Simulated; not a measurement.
# RbCl (Fm-3m): spin-orbit coupling beyond the local functionals

Aim: the spin-orbit change of the gap of RbCl (Fm-3m).

Program: an electronic-structure code. Level of theory: density functionals with and without spin-orbit coupling, plane waves, PAW. Results are calculated unless marked as measured.

## Step 1: Starting point

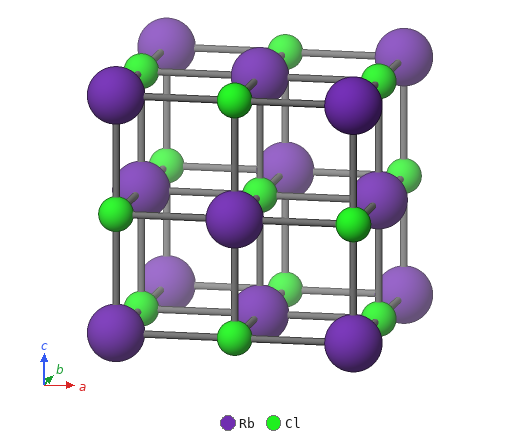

Start, viewed slightly off an axis; rubidium purple, chlorine green. This picture shows the conventional cell, with its axes. Some periodic images of atoms are drawn too.

The cell and positions come from the Crystallography Open Database and are kept as given unless a step says otherwise.

## Step 2: HSE06, 4×4×4 mesh

This step: DFT, HSE06, plane waves, PAW; PAW set soft_1.

Contents of input.yaml:

```yaml
crystal:
  lattice:
    - [0.0, 3.2895, 3.2895]
    - [3.2895, 0.0, 3.2895]
    - [3.2895, 3.2895, 0.0]
  atoms:
    - { symbol: Rb, position: [0.0, 0.0, 0.0] }
    - { symbol: Cl, position: [0.5, 0.5, 0.5] }
kpoints:
  mp_grid: { grid: [4, 4, 4] }
  band_path:
    path:
      - [0.0, 0.0, 0.0]
      - [0.5, 0.0, 0.5]
      - [0.625, 0.25, 0.625]
      - [0.375, 0.375, 0.75]
      - [0.5, 0.5, 0.5]
      - [0.5, 0.25, 0.75]
    npoints: 1
hamiltonian:
  xc: hse06
  pseudopotentials: { kind: paw, paw: { folder: soft_1 } }
scf:
  occupations: { method: fixed }
  n_extra_bands: 4
output:
  eigenvalues: true
```

Command:

```bash
$ dft run input.yaml --threads 24 --pin off --max-ram 82944MiB --backend cuda --events-out ev --progress --plain --runs-dir out --devices 1 --max-vram 78GiB
```

Numbers of over 12 decimals in the logs are rounded to 6 here.

Log:

```text
scf.n_extra_bands = 4 over 8 filled bands (N_el = 16.0): the run solves 12 bands
GPUs: using 1 of 1 available (devices: 1).
Engine: dft, aarch64-unknown-linux-gnu
Pseudopotentials: kind: paw
Pseudopotential: Rb, paw, valence charge 9, recommended cutoff 420 eV (normal), soft_1/Rb.paw
Pseudopotential: Cl, paw, valence charge 7, recommended cutoff 420 eV (normal), soft_1/Cl.paw
Functional definition: HSE06
  parameter a = 0.25
  parameter omega = 0.11/bohr
  exchange = pbe_x - a*pbe_x_sr(omega) + a*exact_x_sr(omega)
  correlation = pbe_c
davidson cushion auto → on  (no smearing: the cushion is to keep the highest requested band from converging to the state above it; pin scf.eigensolver.cushion to override)
device memory: the entry about to start is reckoned to put 2.0 GiB on a device that reports 180.6 GiB free (of which the cap on the GPU budget leaves the run 78.0 GiB)
GPU FFT provider: cuFFT
GPU libraries: cuBLAS 13.8.1, cuFFT 12.4.0, cuSOLVER 12.3.2
GPU matrix products: emulated (plane waves: as basis.precision tells), large ones in fixed point in workspaces of 1.00 GiB
Crystal: 2 atoms, lattice volume = 71.190 Å³
Basis set: ecut = 420 eV, 1411 PW (Γ)
Bands: 12, of which v1, the nominal top of the filled ones, is band 8 counted from 1 (7 counted from 0)
Symmetry: 48 space group operations
Space group: Fm-3m (ITA 225), of the structure as read, at distance tolerance 4.1e-5 Å
k-points: 8 of 64
Non-local potential: Rb, projectors of the file, l = 0: 3, l = 1: 2, l = 2: 2
Non-local potential: Cl, projectors of the file, l = 0: 2, l = 1: 2, l = 2: 1
PAW form: soft (Blöchl's): semilocal exchange-correlation on the pseudo side does not see the compensation charge
PAW frozen core: Rb, regenerated for the run's functional, and the local potential with it (the file was generated under x = pbe(κ = 0.804, μ = 0.219515), c = pbe(β = 0.066725))
PAW frozen core: Cl, regenerated for the run's functional, and the local potential with it (the file was generated under x = pbe(κ = 0.804, μ = 0.219515), c = pbe(β = 0.066725))
PAW one-centre angular grid: Rb, 110 points (default); XC on 64 Gauss nodes
PAW one-centre angular grid: Cl, 110 points (default); XC on 64 Gauss nodes
Initial density: superposition of atomic densities (chi_scale 0.1, normalization cell, long waves kept (reshape's long-wave potential 0.00 eV rms))
Initial wavefunctions: pseudopotential atomic-orbital guess
GPU buffer pool allocated for 32768 grid points (all kernels)
GPU transforms: local potential and band sums: pruned to the plane-wave sphere, on 30×32×32
[...]
GPU matrix products: emulated (plane waves: as basis.precision tells), large ones in fixed point in workspaces of 1.00 GiB
GPU buffer pool allocated for 32768 grid points (all kernels)
GPU transforms: local potential and band sums: pruned to the plane-wave sphere, on 30×32×32
Exchange kernel: α = 0.2500, screened, ω = 0.2079 Å⁻¹, Wigner–Seitz truncation, v(0) = 1041.0354 eV·Å³, q-mesh 4×4×4, nearest image of the exchange supercell L = 18.61 Å, pair-density grid 18×18×18, without the augmentation charges, whose exchange is taken in its separable form by FFT convolution over the k-point mesh (sized by the pseudopotential files, 27×27×27 at the most), smooth part of the exact exchange by density-matrix convolution in up to 1.30 GiB of GPU memory as planned if the GPU has room (build and FFT work areas not counted)
Frozen-core exchange: fock
SCF iter   1: F=—  HF=-4354.037182 eV  |F-HF|=—  |Δ(HF+E_count)|=         —  Δρ=1.09e-5  dr2=3.29e-8  ethr=7.26e-8  ⟨swp⟩=3.5  Hψ=265  notcnv=0
preconditioner: auto → none  [insulator: Δε(μ)=6.299 eV  Ē_g=15.564 eV  n_scr=14 (ndim 8)  ℏωp=16.5 eV  f_vac=0.106]
SCF iter   2: F=-4354.037182 eV  HF=-4354.037182 eV  |F-HF|=1.52e-9  |Δ(HF+E_count)|=   9.97e-9  Δρ=5.44e-6  dr2=7.15e-9  ethr=1.94e-10  ⟨swp⟩=4.0  Hψ=328  notcnv=0
SCF 3 converged in 2 iterations: F = -4354.037182 eV  dr2 = 7.15e-9
hybrid outer 2: dexx = +2.121e-8 eV, tail = 1.56e-8 eV, Δε = 9.64e-4 eV (about 8.92e-5 eV left of the loop's levels)
device memory: the entry about to start is reckoned to put 0.3 GiB on a device that reports 176.4 GiB free (of which the cap on the GPU budget leaves the run 78.0 GiB)
NSCF: frozen V_eff on 6 k-points
hybrid SCF converged: 2 outer / 7 inner (+4 warm-up), last move |dexx| = 2.12e-8 eV, tail = 1.56e-8 eV
Stability not checked: this state was not tested for a lower state beside it, because the functional holds exact exchange (a hybrid, or Hartree-Fock), whose exchange loop this test does not read (fock_operator; see scf.lower_state_search)
Free energy (F): -4354.037182 eV
Frozen-core exchange: fock
Harris-Foulkes:  -4354.037182 eV  (|F-HF|=1.52e-9)
Internal energy: -4354.037182 eV  (E = F + TS)
E sigma→0 (E₀):  -4354.037182 eV
Fermi energy:    0.040625 eV
--- Per-component energies (eV) ---
  E_band       = -129.211813
  E_kinetic    = 335.250400
  E_local      = -805.667384  (includes V_loc(G=0)·N_el)
  E_nonlocal   = 217.900338
  E_hartree    = 219.145602
  E_xc         = -187.174042
  E_vxc        = -197.760000  (∫ρ·V_xc dr)
  E_exx        = -35.398380  (= α·E_x^exact, valence–valence)
  E_paw        = -3295.074172  (= ΣΔE_a)
  E_vpaw       = -46.430269  (= ΣTr[D̂ρ^β])
  E_aug_tail   = 0.000092  (compensation charges beyond the density's cutoff)
  E_ewald      = -802.539380
  E_core_change = -0.480256  (= ΣΔE_core)
  E_smearing   = -0.000000  (= −TS)
  E_closure    = -0.000000  (closes the sum)
  Σ components = -4354.037182   (vs F -4354.037182, Δ=0.00e0)
--- Band table (eV; the first three rows and the last of 8) ---
  k-point 0: bands = [... 4 lower, -8.3335, 0.0406, 0.0406, 0.0406, 6.3394, 9.4432, 9.4432, 9.4432]
  k-point 1: bands = [... 4 lower, -8.3165, -0.4429, -0.1403, -0.1403, 7.6240, 9.1676, 10.2360, 10.2360]
  k-point 2: bands = [... 4 lower, -8.3000, -0.8443, -0.3103, -0.3103, 9.0846, 9.4129, 11.7619, 11.7619]
  k-point 7: bands = [... 4 lower, -8.3163, -0.4178, -0.2048, -0.2048, 9.0542, 9.0542, 10.8773, 10.9476]
```

Elapsed: 3.1 s, on 1 × NVIDIA GB200 (shared by 2 runs) with 24 threads of Arm Neoverse V2, shared host; peak memory 1.1 GiB.

The column dr2 measures how far the density is from self-consistency, as an energy; F and HF (Harris–Foulkes) agree once it is small.

Numbers from this step:

```
gap                     : 6.299 eV
valence top at          : Γ
conduction bottom at    : Γ
least direct gap        : 6.299 eV
exact-exchange fraction : 0.25
```

The gap is direct, at Γ.

## Step 3: HSE06+SOC, 4×4×4 mesh

The many-body steps leave out spin-orbit coupling, so its effect is taken from a two-component run, with twice the bands.

This step: DFT, HSE06 with spin-orbit coupling, plane waves, PAW; PAW set soft_1.

Edit input.yaml of step 2 so:

```diff
@@ -21,6 +21,9 @@
   xc: hse06
-  pseudopotentials: { kind: paw, paw: { folder: soft_1 } }
+  pseudopotentials: { kind: paw_fr, paw: { folder: soft_1 } }
 scf:
   occupations: { method: fixed }
-  n_extra_bands: 4
+  n_extra_bands: 8
+magnetization:
+  noncollinear: true
+  spin_orbit: true
 output:
```

Log:

```text
[...]
GPUs: using 1 of 1 available (devices: 1).
[...]
non-collinear run that drives no moment, with spin-orbit: no starting moment large enough to seed its density (crystal.atoms[].spin), no starting occupations that ask for one, no magnetisation constraint and no magnetic field, so the semilocal B_xc is pinned to zero
[...]
Crystal: 2 atoms, lattice volume = 71.190 Å³
Basis set: ecut = 420 eV, 1411 PW (Γ)
Bands: 24, of which v1, the nominal top of the filled ones, is band 16 counted from 1 (15 counted from 0)
Symmetry: 48 space group operations + 48 with time reversal
[...]
k-points: 8 of 64
Projection manifold: j_resolved (fully-relativistic pseudo-atomic orbitals)
[...]
SCF iter   1: F=—  HF=-4351.940603 eV  |F-HF|=—  |Δ(HF+E_count)|=         —  Δρ=3.69e-2  dr2=1.75e0  dr2_m=0.00e0 (ungated)  ethr=1.00e-1  |M|=0.00e0 ∫|m|=0.00e0 μB  |m|>n=0.0e0 m-floor=0.0e0 τ_xc=0.0e0  β_m=0.30  ⟨swp⟩=7.2  Hψ=741  notcnv=0
[...]
SCF iter   2: F=—  HF=-4351.359868 eV  |F-HF|=—  |Δ(HF+E_count)|=   5.81e-1  Δρ=1.41e-2  dr2=2.70e-1  dr2_m=0.00e0 (ungated)  ethr=1.09e-2  |M|=0.00e0 ∫|m|=0.00e0 μB  |m|>n=0.0e0 m-floor=0.0e0 τ_xc=0.0e0  β_m=0.38  ⟨swp⟩=4.0  Hψ=484  notcnv=0  defer=2
[...]
SCF iter   5: F=-4351.294201 eV  HF=-4351.294154 eV  |F-HF|=4.67e-5  |Δ(HF+E_count)|=   2.60e-3  Δρ=3.04e-4  dr2=5.03e-5  dr2_m=0.00e0 (ungated)  ethr=1.53e-5  |M|=0.00e0 ∫|m|=0.00e0 μB  |m|>n=0.0e0 m-floor=0.0e0 τ_xc=0.0e0  ⟨swp⟩=4.2  Hψ=581  notcnv=0  defer=1
SCF 1 stopped early in 5 iterations: F = -4351.294201 eV  dr2 = 5.03e-5
[...]
Projection manifold: j_resolved (fully-relativistic pseudo-atomic orbitals)
[...]
Frozen-core exchange: fock
SCF iter   1: F=—  HF=-4353.152566 eV  |F-HF|=—  |Δ(HF+E_count)|=         —  Δρ=2.33e-3  dr2=3.43e-3  dr2_m=0.00e0 (ungated)  ethr=3.14e-6  |M|=0.00e0 ∫|m|=0.00e0 μB  |m|>n=0.0e0 m-floor=0.0e0 τ_xc=0.0e0  β_m=0.30  ⟨swp⟩=7.1  Hψ=971  notcnv=0
[...]
SCF iter   2: F=—  HF=-4353.152081 eV  |F-HF|=—  |Δ(HF+E_count)|=   4.85e-4  Δρ=1.50e-3  dr2=1.30e-3  dr2_m=0.00e0 (ungated)  ethr=3.14e-6  |M|=0.00e0 ∫|m|=0.00e0 μB  |m|>n=0.0e0 m-floor=0.0e0 τ_xc=0.0e0  β_m=0.61  ⟨swp⟩=4.0  Hψ=591  notcnv=0
[...]
SCF iter   6: F=-4353.153357 eV  HF=-4353.153358 eV  |F-HF|=4.99e-7  |Δ(HF+E_count)|=   1.73e-5  Δρ=2.29e-5  dr2=7.39e-7  dr2_m=0.00e0 (ungated)  ethr=2.46e-9  |M|=0.00e0 ∫|m|=0.00e0 μB  |m|>n=0.0e0 m-floor=0.0e0 τ_xc=0.0e0  ⟨swp⟩=5.4  Hψ=762  notcnv=0
SCF 2 stopped early in 6 iterations: F = -4353.153357 eV  dr2 = 7.39e-7
hybrid outer 1: dexx = +1.735e-3 eV, tail = 3.37e-6 eV
[...]
Projection manifold: j_resolved (fully-relativistic pseudo-atomic orbitals)
[...]
Frozen-core exchange: fock
SCF iter   1: F=—  HF=-4353.153357 eV  |F-HF|=—  |Δ(HF+E_count)|=         —  Δρ=1.43e-5  dr2=1.06e-7  dr2_m=0.00e0 (ungated)  ethr=1.05e-7  |M|=0.00e0 ∫|m|=0.00e0 μB  |m|>n=0.0e0 m-floor=0.0e0 τ_xc=0.0e0  β_m=0.30  ⟨swp⟩=2.9  Hψ=438  notcnv=0
[...]
SCF iter   2: F=-4353.153357 eV  HF=-4353.153357 eV  |F-HF|=1.84e-9  |Δ(HF+E_count)|=   3.21e-9  Δρ=7.03e-6  dr2=1.64e-8  dr2_m=0.00e0 (ungated)  ethr=5.25e-10  |M|=0.00e0 ∫|m|=0.00e0 μB  |m|>n=0.0e0 m-floor=0.0e0 τ_xc=0.0e0  ⟨swp⟩=4.5  Hψ=644  notcnv=0  defer=2
SCF 3 converged in 2 iterations: F = -4353.153357 eV  dr2 = 1.64e-8
[...]
NSCF: frozen V_eff on 6 k-points
[...]
Magnetization: |M| = 0.0000 μB,  M = (+0.0000, +0.0000, +0.0000) μB
Absolute magnetization: 0.0000 μB (∫|m|)
  site 0: m = (+0.0000, +0.0000, +0.0000) μB, |m| = 0.0000 μB  (R = 1.36 Å)
  site 1: m = (+0.0000, +0.0000, +0.0000) μB, |m| = 0.0000 μB  (R = 1.36 Å)
Free energy (F): -4353.153357 eV
Frozen-core exchange: fock
[...]
Internal energy: -4353.153357 eV  (E = F + TS)
E sigma→0 (E₀):  -4353.153357 eV
Fermi energy:    0.088921 eV
[...]
--- Band table (eV; the first three rows and the last of 8) ---
  k-point 0: bands = [... 12 lower, 0.0889, 0.0889, 0.0889, 0.0889, 6.3393, 6.3393, 9.4405, 9.4405, ... 4 higher]
  k-point 1: bands = [... 12 lower, -0.1714, -0.1714, -0.0968, -0.0968, 7.6236, 7.6236, 9.1673, 9.1673, ... 4 higher]
  k-point 2: bands = [... 12 lower, -0.3446, -0.3446, -0.2711, -0.2711, 9.0826, 9.0826, 9.4128, 9.4128, ... 4 higher]
  k-point 7: bands = [... 12 lower, -0.2078, -0.2078, -0.1871, -0.1871, 9.0512, 9.0512, 9.0565, 9.0565, ... 4 higher]
```

The job ended after 5.3 s (1 × NVIDIA GB200 (shared by 2 runs) with 24 threads; peak memory 1.4 GiB).

This step gave:

```
gap                     : 6.250 eV
valence top at          : Γ
conduction bottom at    : Γ
least direct gap        : 6.250 eV
exact-exchange fraction : 0.25
```

The gap stands −0.05 eV against HSE06.

## Step 4: Together

Times are wall times on 1 × NVIDIA GB200 (shared by 2 runs) with 24 threads of Arm Neoverse V2, shared host, good to a factor of about two.

| level | gap (eV) | with coupling (eV) | change (eV) | time | with coupling |
| --- | --- | --- | --- | --- | --- |
| HSE06 | 6.30 | 6.25 | −0.05 | 3.1 s | 5.3 s |

## Step 5: Summary of results

| Item | Value |
| --- | --- |
| HSE06 | 6.30 eV |
| HSE06+SOC | 6.25 eV |

What this shows: Spin-orbit coupling changes the gap by −0.05 eV and the least direct gap by −0.05 eV.

[Paths, hosts, dates, memory and timing lines, banners, echoed tables and standing remarks are left out of the program output.]

[Logs are printed without paths, hosts, clocks, repeated set-up lines and the standing remarks that a program may print on its own settings, such as how far it seeks lower states.]

[Runs of the session that timed out or met a known fault of the program may be left out.]

[Cells called generated may have been cut or substituted from an entry of the Crystallography Open Database or the Materials Project.]

[Hosts, paths, dates, database ids (printed as entryN), source tags and the programs' standing remarks are cut or masked in the printed files.]
